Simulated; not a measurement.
# Geometry relaxation, with input and output: Th3B2C3 (part 1 of 2)

Th3B2C3 (P2/m, 8 atoms in the cell), computed with DFT RPBE, scalar-relativistic, plane waves, PAW, no spin polarisation.

The structure derives from a Materials Project entry. It belongs to a series of runs on one base structure; here: volume × 0.98.

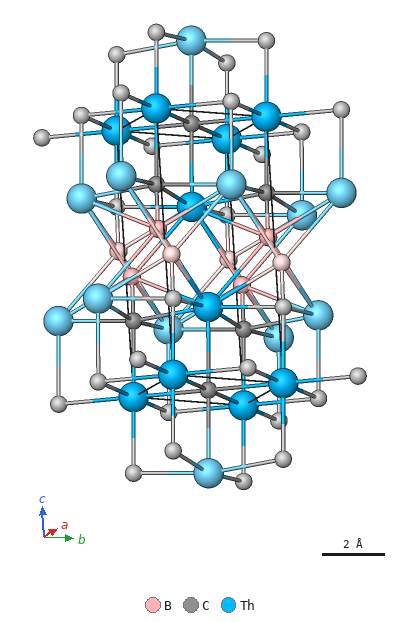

Fig. 1: The starting structure (ball-and-stick view of the cell of the calculation, seen at an oblique angle; neighbours outside the cell are drawn fainter).

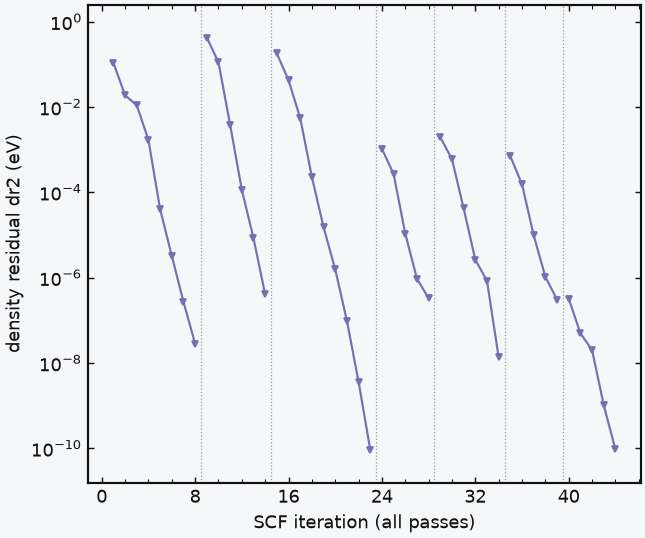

Fig. 2: Convergence of the self-consistent field: density residual dr2 against the SCF iteration. The dotted lines part the SCF passes of the relaxation: geometry steps, rejected trials and re-solves on a re-selected basis. The 7 passes take 5 to 9 iterations each, 44 in all.

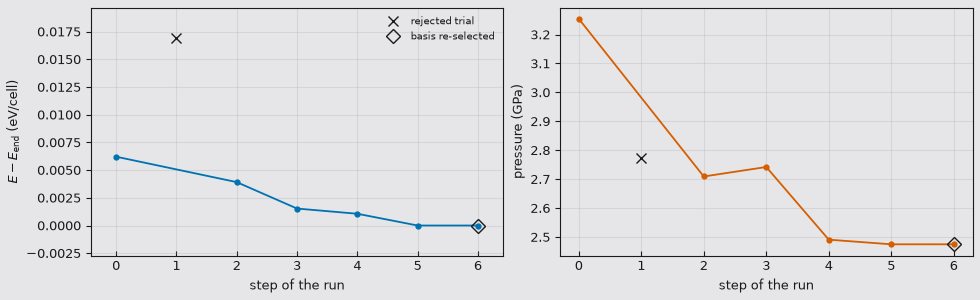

Fig. 3: Progress of the relaxation, step by step (the first geometry is step 0 here and step 1 in the log).

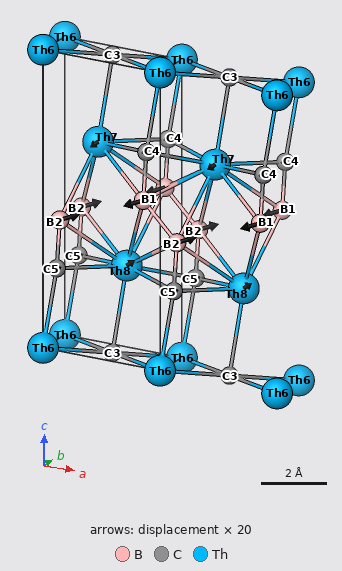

Fig. 4: The starting structure with the displacements (without the part carried along by the change of the cell) as black arrows, magnified 20 times (ball-and-stick view of the cell of the calculation, repeated 2 × 1 × 1, seen slightly off an axis). The largest moves relative to the cell, 0.033 Å, are those of B1 and B2. Largest moves by element: B 0.033 Å, Th 0.015 Å, C 0.008 Å. The drawn cell changes at constant volume: a 3.716 → 3.704 Å (−0.3 %), b 3.783 → 3.789 Å (+0.2 %), c 9.231 → 9.249 Å (+0.2 %), β 99.8° → 100.0°. Among the contacts that change: B1–B2 1.662 → 1.689 Å, B1–Th8 3.051 → 3.028 Å, C3–Th7 2.744 → 2.759 Å, B1–C4 1.503 → 1.516 Å. The space group stays P2/m (No. 10). The energy falls by 6.2 meV per cell of the calculation in 5 geometry steps. Largest force component: 0.16 eV/Å at the start, 0.004 eV/Å at the end. Pressure: 3.25 GPa at the start and 2.47 GPa at the end. The line search rejected the trial step at point 1 (counted from 0) and went back. A last SCF at the same geometry on a re-selected plane-wave basis shifts the energy by next to nothing (0.0 meV per cell of the calculation). (Atoms are counted from 1 in the order of the input.)

These pictures come from the run below.

Input
```yaml
crystal:
  lattice:
    - [3.7159680252, 0.0, -0.0047137567]
    - [0.0, 3.7824995362, 0.0]
    - [-1.5672888116, 0.0, 9.0969761982]
  atoms:
    - { symbol: B, position: [0.8567848337, 0.0, 0.5599489428] }
    - { symbol: B, position: [0.1432151663, 0.0, 0.4400510572] }
    - { symbol: C, position: [0.5, 0.5, 0.0] }
    - { symbol: C, position: [0.8828519668, 0.0, 0.7242565175] }
    - { symbol: C, position: [0.1171480332, 0.0, 0.2757434825] }
    - { symbol: Th, position: [0.0, 0.0, 0.0] }
    - { symbol: Th, position: [0.377486935, 0.5, 0.6982812254] }
    - { symbol: Th, position: [0.622513065, 0.5, 0.3017187746] }
basis:
  ecutwfc: 420
  ecutrho_ratio: 4
kpoints:
  mp_grid: { grid: [6, 6, 4] }
hamiltonian:
  xc: rpbe
scf:
  occupations: { method: gaussian, width: 0.05 }
output:
  forces: true
  stress: true
  eigenvalues: true
relax:
  f_tol: 0.01
  max_steps: 40
  cell: { stress_tol: 0.1, fix: [volume] }
```

Launch command:
```bash
dft run input.yaml --threads 8 --pin off --max-ram 12288MiB --backend cpu --events-out ev --progress --plain --runs-dir out
```

Output
```
Engine: dft, aarch64-unknown-linux-gnu
Pseudopotentials: kind: paw
Pseudopotential: B, paw, valence charge 3, recommended cutoff 420 eV (normal), B.paw
Pseudopotential: C, paw, valence charge 4, recommended cutoff 420 eV (normal), C.paw
Pseudopotential: Th, paw, valence charge 12, recommended cutoff 420 eV (normal), Th.paw
Functional definition: RPBE
  parameter kappa = 0.804
  parameter beta = 0.06672455060314922
  exchange = rpbe_x(kappa = kappa, mu = beta*pi^2/3)
  correlation = pbe_c(beta = beta)
Crystal: 8 atoms, lattice volume = 127.836 Å³
Basis set: ecut = 420 eV, 2485 PW (Γ), exchange–correlation on 50×54×128 points (8 copies of the dense FFT grid, shifted against one another)
Bands: 35, of which v1, the nominal top of the filled ones, is band 27 counted from 1 (26 counted from 0)
Symmetry: 4 space group operations
Space group: P2/m (ITA 10), of the structure as read, at distance tolerance 5.0e-5 Å
k-points: 56 of 144
Non-local potential: B, projectors of the file, l = 0: 2, l = 1: 2, l = 2: 1
Non-local potential: C, projectors of the file, l = 0: 2, l = 1: 2, l = 2: 1
Non-local potential: Th, projectors of the file, l = 0: 3, l = 1: 2, l = 2: 2, l = 3: 3
PAW form: soft (Blöchl's): semilocal exchange-correlation on the pseudo side does not see the compensation charge
PAW frozen core: B, regenerated for the run's functional, and the local potential with it (the file was generated under x = pbe(κ = 0.804, μ = 0.2195149727645171), c = pbe(β = 0.06672455060314922))
PAW frozen core: C, regenerated for the run's functional, and the local potential with it (the file was generated under x = pbe(κ = 0.804, μ = 0.2195149727645171), c = pbe(β = 0.06672455060314922))
PAW frozen core: Th, regenerated for the run's functional, and the local potential with it (the file was generated under x = pbe(κ = 0.804, μ = 0.2195149727645171), c = pbe(β = 0.06672455060314922))
PAW one-centre angular grid: B, 110 points (default); XC on 64 Gauss nodes
PAW one-centre angular grid: C, 110 points (default); XC on 64 Gauss nodes
PAW one-centre angular grid: Th, 590 points (default); XC on 64 Gauss nodes
Initial density: superposition of atomic densities (neutral atoms: chi_scale 0, normalization atom), corrected by the library's trained network
Initial wavefunctions: pseudopotential atomic-orbital guess
Functional: x = rpbe, c = pbe(β = 0.06672455060314922)
SCF iter   1: F=—  HF=-40829.558195 eV  |F-HF|=—  |Δ(HF+E_count)|=         —  Δρ=6.88e-3  dr2=1.09e-1  ethr=1.77e-3  ⟨swp⟩=4.5  Hψ=8551  notcnv=0  defer=3
preconditioner: auto → Kerker (q_TF=auto, 2.363 Å⁻¹)  [metal: Δε(μ)=0.032 eV  Ē_g=10.800 eV  σ=0.050 eV  W_gap=0.34  n_scr=24 (ndim 8)  ℏωp=22.8 eV  f_vac=0.000  D(μ)=1.86/eV (n_scr^D=4)]
SCF iter   2: F=—  HF=-40829.542575 eV  |F-HF|=—  |Δ(HF+E_count)|=   1.56e-2  Δρ=3.45e-3  dr2=1.87e-2  ethr=2.02e-4  ⟨swp⟩=2.0  Hψ=3099  notcnv=0  defer=113
preconditioner: auto → Resta (q_TF=auto, 2.363 Å⁻¹)  ε∞=5.4  [insulator: Δε(μ)=0.063 eV  Ē_g=10.800 eV  σ=0.050 eV  W_gap=0.62  n_scr=24 (ndim 8)  ℏωp=22.8 eV  f_vac=0.000  D(μ)=1.50/eV (n_scr^D=4)  ε∞_Penn≈5.4]
SCF iter   3: F=—  HF=-40829.540999 eV  |F-HF|=—  |Δ(HF+E_count)|=   1.58e-3  Δρ=1.67e-3  dr2=1.10e-2  ethr=3.46e-5  ⟨swp⟩=2.0  Hψ=2528  notcnv=0  defer=113
SCF iter   4: F=—  HF=-40829.540149 eV  |F-HF|=—  |Δ(HF+E_count)|=   8.50e-4  Δρ=6.51e-4  dr2=1.69e-3  ethr=2.04e-5  ⟨swp⟩=2.0  Hψ=2095  notcnv=0  defer=113
SCF iter   5: F=—  HF=-40829.539993 eV  |F-HF|=—  |Δ(HF+E_count)|=   1.56e-4  Δρ=2.02e-4  dr2=4.02e-5  ethr=3.13e-6  ⟨swp⟩=2.1  Hψ=2372  notcnv=0  defer=113
SCF iter   6: F=—  HF=-40829.540029 eV  |F-HF|=—  |Δ(HF+E_count)|=   3.66e-5  Δρ=5.31e-5  dr2=3.24e-6  ethr=7.45e-8  ⟨swp⟩=2.1  Hψ=2842  notcnv=0  defer=156
SCF iter   7: F=—  HF=-40829.540031 eV  |F-HF|=—  |Δ(HF+E_count)|=   1.49e-6  Δρ=1.32e-5  dr2=2.72e-7  ethr=6.00e-9  ⟨swp⟩=2.4  Hψ=3051  notcnv=0  defer=156
SCF iter   8: F=-40829.540031 eV  HF=-40829.540031 eV  |F-HF|=3.59e-9  |Δ(HF+E_count)|=   4.98e-9  Δρ=4.70e-6  dr2=2.81e-8  ethr=1.85e-10  ⟨swp⟩=13.6  Hψ=9970  notcnv=0
SCF 1 converged in 8 iterations: F = -40829.540031 eV  dr2 = 2.81e-8
  greatest PAW one-centre occupation: 0.979 electrons in one spin orbital (limit 2), on the Th atom at site 5 (counted from 0), in its partial waves of l = 0
relax step   1: F+E_penalty+E_count = -40829.54003088 eV  Δ(F+E_penalty+E_count) = +0.000e0 eV  max|allowed force component| = 1.615e-1 eV/Å  Δτ_max = 0.0000 Å  P = +3.255 GPa  Ω = 127.836 Å³  fix = [volume]  reactions: volume +3.255 GPa  (8 SCF iters, dr2 threshold 1.00e-7 eV, accepted)
Basis set: ecut = 420 eV, 2487 PW (Γ), exchange–correlation on 50×54×128 points (8 copies of the dense FFT grid, shifted against one another)
Initial density: handed on by an earlier stage of this run
Initial wavefunctions: those handed on with the density
iter 1 solved again at ethr=7.73e-4 eV; its pass at ethr=3.10e-3 eV (dr2=4.18e-1 eV) is discarded
SCF iter   1: F=—  HF=-40829.560355 eV  |F-HF|=—  |Δ(HF+E_count)|=         —  Δρ=6.16e-3  dr2=4.23e-1  ethr=7.73e-4  ⟨swp⟩=1.5  Hψ=11562  notcnv=0  defer=1
preconditioner: auto → Kerker (q_TF=auto, 2.363 Å⁻¹)  [metal: Δε(μ)=0.034 eV  Ē_g=10.789 eV  σ=0.050 eV  W_gap=0.37  n_scr=24 (ndim 8)  ℏωp=22.8 eV  f_vac=0.000  D(μ)=2.81/eV (n_scr^D=16)]
SCF iter   2: F=—  HF=-40829.538591 eV  |F-HF|=—  |Δ(HF+E_count)|=   2.18e-2  Δρ=2.81e-3  dr2=1.11e-1  ethr=7.73e-4  ⟨swp⟩=1.1  Hψ=1964  notcnv=0
SCF iter   3: F=—  HF=-40829.529571 eV  |F-HF|=—  |Δ(HF+E_count)|=   9.02e-3  Δρ=6.10e-4  dr2=3.80e-3  ethr=2.06e-4  ⟨swp⟩=2.7  Hψ=2430  notcnv=0  defer=1
SCF iter   4: F=—  HF=-40829.529259 eV  |F-HF|=—  |Δ(HF+E_count)|=   3.12e-4  Δρ=2.38e-4  dr2=1.14e-4  ethr=7.04e-6  ⟨swp⟩=2.0  Hψ=2262  notcnv=0  defer=1
SCF iter   5: F=—  HF=-40829.529278 eV  |F-HF|=—  |Δ(HF+E_count)|=   1.92e-5  Δρ=7.32e-5  dr2=8.39e-6  ethr=2.12e-7  ⟨swp⟩=2.2  Hψ=2751  notcnv=0  defer=1
SCF iter   6: F=-40829.529279 eV  HF=-40829.529279 eV  |F-HF|=5.05e-9  |Δ(HF+E_count)|=   5.26e-7  Δρ=1.75e-5  dr2=4.02e-7  ethr=1.48e-9  ⟨swp⟩=12.9  Hψ=11256  notcnv=0
SCF 2 converged in 6 iterations: F = -40829.529279 eV  dr2 = 4.02e-7
relax step   2: F+E_penalty+E_count = -40829.52927876 eV  Δ(F+E_penalty+E_count) = +1.075e-2 eV  max|allowed force component| = 3.595e-1 eV/Å  Δτ_max = 0.0431 Å  P = +2.772 GPa  Ω = 127.836 Å³  energy of the carried Pulay correction = +7.758e-17 eV  fix = [volume]  (6 SCF iters, dr2 threshold 8.00e-7 eV, rejected (line search))
Basis set: ecut = 420 eV, 2489 PW (Γ), exchange–correlation on 50×54×128 points (8 copies of the dense FFT grid, shifted against one another)
iter 1 solved again at ethr=3.46e-4 eV; its pass at ethr=3.10e-3 eV (dr2=1.87e-1 eV) is discarded
SCF iter   1: F=—  HF=-40829.559932 eV  |F-HF|=—  |Δ(HF+E_count)|=         —  Δρ=4.19e-3  dr2=1.79e-1  ethr=3.46e-4  ⟨swp⟩=1.7  Hψ=10766  notcnv=0
preconditioner: auto → Kerker (q_TF=auto, 2.363 Å⁻¹)  [metal: Δε(μ)=0.038 eV  Ē_g=10.792 eV  σ=0.050 eV  W_gap=0.36  n_scr=24 (ndim 8)  ℏωp=22.8 eV  f_vac=0.000  D(μ)=1.93/eV (n_scr^D=4)]
SCF iter   2: F=—  HF=-40829.547162 eV  |F-HF|=—  |Δ(HF+E_count)|=   1.28e-2  Δρ=1.94e-3  dr2=4.25e-2  ethr=3.32e-4  ⟨swp⟩=1.7  Hψ=2063  notcnv=0
SCF iter   3: F=—  HF=-40829.542838 eV  |F-HF|=—  |Δ(HF+E_count)|=   4.32e-3  Δρ=7.51e-4  dr2=5.49e-3  ethr=7.88e-5  ⟨swp⟩=2.1  Hψ=2307  notcnv=0
SCF iter   4: F=—  HF=-40829.542342 eV  |F-HF|=—  |Δ(HF+E_count)|=   4.96e-4  Δρ=2.93e-4  dr2=2.29e-4  ethr=1.02e-5  ⟨swp⟩=1.9  Hψ=2158  notcnv=0
SCF iter   5: F=—  HF=-40829.542305 eV  |F-HF|=—  |Δ(HF+E_count)|=   3.79e-5  Δρ=8.23e-5  dr2=1.52e-5  ethr=4.24e-7  ⟨swp⟩=2.2  Hψ=2825  notcnv=0
SCF iter   6: F=—  HF=-40829.542326 eV  |F-HF|=—  |Δ(HF+E_count)|=   2.11e-5  Δρ=3.03e-5  dr2=1.57e-6  ethr=2.82e-8  ⟨swp⟩=2.0  Hψ=2792  notcnv=0
SCF iter   7: F=—  HF=-40829.542326 eV  |F-HF|=—  |Δ(HF+E_count)|=   7.10e-7  Δρ=7.99e-6  dr2=9.73e-8  ethr=2.91e-9  ⟨swp⟩=2.0  Hψ=2883  notcnv=0
SCF iter   8: F=—  HF=-40829.542326 eV  |F-HF|=—  |Δ(HF+E_count)|=   3.67e-8  Δρ=1.61e-6  dr2=3.60e-9  ethr=1.80e-10  ⟨swp⟩=2.0  Hψ=3169  notcnv=0
SCF iter   9: F=-40829.542326 eV  HF=-40829.542326 eV  |F-HF|=1.46e-11  |Δ(HF+E_count)|=   1.16e-9  Δρ=2.59e-7  dr2=9.23e-11  ethr=1.00e-12  ⟨swp⟩=10.9  Hψ=9788  notcnv=0
SCF 3 converged in 9 iterations: F = -40829.542326 eV  dr2 = 9.23e-11
relax step   3: F+E_penalty+E_count = -40829.54232634 eV  Δ(F+E_penalty+E_count) = -2.295e-3 eV  max|allowed force component| = 1.871e-1 eV/Å  Δτ_max = 0.0120 Å  P = +2.709 GPa  Ω = 127.836 Å³  energy of the carried Pulay correction = -5.818e-17 eV  fix = [volume]  reactions: volume +2.709 GPa  (9 SCF iters, accepted)
iter 1 solved again at ethr=1.74e-6 eV; its pass at ethr=3.10e-3 eV (dr2=9.39e-4 eV) is discarded
SCF iter   1: F=—  HF=-40829.544966 eV  |F-HF|=—  |Δ(HF+E_count)|=         —  Δρ=7.49e-4  dr2=1.04e-3  ethr=1.74e-6  ⟨swp⟩=2.0  Hψ=10718  notcnv=0
preconditioner: auto → Kerker (q_TF=auto, 2.363 Å⁻¹)  [metal: Δε(μ)=0.053 eV  Ē_g=10.797 eV  σ=0.050 eV  W_gap=0.44  n_scr=24 (ndim 8)  ℏωp=22.8 eV  f_vac=0.000  D(μ)=1.65/eV (n_scr^D=4)]
SCF iter   2: F=—  HF=-40829.544772 eV  |F-HF|=—  |Δ(HF+E_count)|=   1.94e-4  Δρ=3.93e-4  dr2=2.69e-4  ethr=1.74e-6  ⟨swp⟩=1.9  Hψ=2569  notcnv=0
SCF iter   3: F=—  HF=-40829.544714 eV  |F-HF|=—  |Δ(HF+E_count)|=   5.75e-5  Δρ=7.11e-5  dr2=1.07e-5  ethr=4.98e-7  ⟨swp⟩=2.0  Hψ=2757  notcnv=0
SCF iter   4: F=—  HF=-40829.544713 eV  |F-HF|=—  |Δ(HF+E_count)|=   1.61e-6  Δρ=2.35e-5  dr2=9.38e-7  ethr=1.98e-8  ⟨swp⟩=2.0  Hψ=2723  notcnv=0
SCF iter   5: F=-40829.544712 eV  HF=-40829.544713 eV  |F-HF|=2.27e-7  |Δ(HF+E_count)|=   2.07e-8  Δρ=1.17e-5  dr2=3.28e-7  ethr=1.48e-9  ⟨swp⟩=8.0  Hψ=8622  notcnv=0
SCF 4 converged in 5 iterations: F = -40829.544712 eV  dr2 = 3.28e-7
relax step   4: F+E_penalty+E_count = -40829.54471242 eV  Δ(F+E_penalty+E_count) = -2.386e-3 eV  max|allowed force component| = 7.959e-2 eV/Å  Δτ_max = 0.0044 Å  P = +2.742 GPa  Ω = 127.836 Å³  fix = [volume]  reactions: volume +2.742 GPa  (5 SCF iters, dr2 threshold 8.00e-7 eV, accepted)
iter 1 solved again at ethr=3.50e-6 eV; its pass at ethr=3.10e-3 eV (dr2=1.89e-3 eV) is discarded
```

The RPBE fixed-volume relaxation behind this (8 atoms in its input) needed 23 s on 8 threads of Arm Neoverse V1, with a peak memory of 0.75 GiB. The host was shared with other jobs. The program was a development build.
